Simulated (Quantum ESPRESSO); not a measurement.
# In₂CdTe₄: crystal structure

In₂CdTe₄, tetragonal, space group I4̄ (No. 82), a = 6.236 Å and c = 12.380 Å. This is the relaxed structure, by vdW-DF in Quantum ESPRESSO.

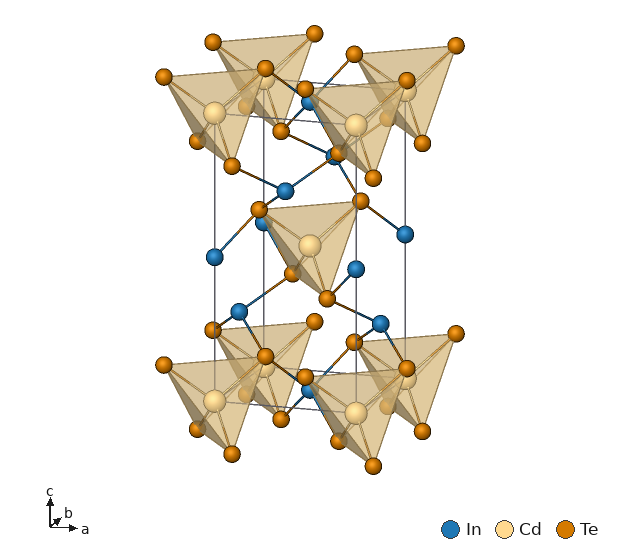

The Cd atoms sit inside the shaded polyhedra. Thin lines mark the conventional cell. Atoms beyond the cell are drawn where they complete the neighbours of those inside.

Of the 4 In atoms in the cell, 2 have four Te neighbours, 2.81 Å away, at the corners of a tetrahedron. The other 2 have four Te neighbours, 2.83 Å away. Each Cd has four Te neighbours, 2.83 Å away, at the corners of a tetrahedron. No two CdTe₄ tetrahedra have an atom in common. Each Te is bound to one Cd and two In. The bonds link all atoms into one three-dimensional net.

The conventional cell holds 2 formula units in 481.5 Å³, which makes a density of 5.88 g/cm³.

The run (Quantum ESPRESSO's pw.x, cell relaxation, vdW-DF-cx, CdIn2Te4, 7 atoms, k-mesh 4×4×4, cutoff 612.3 eV) took 12 min on 4 MPI ranks of Arm Neoverse V2, shared host.

[This study's Quantum ESPRESSO runs used version 7.5.]
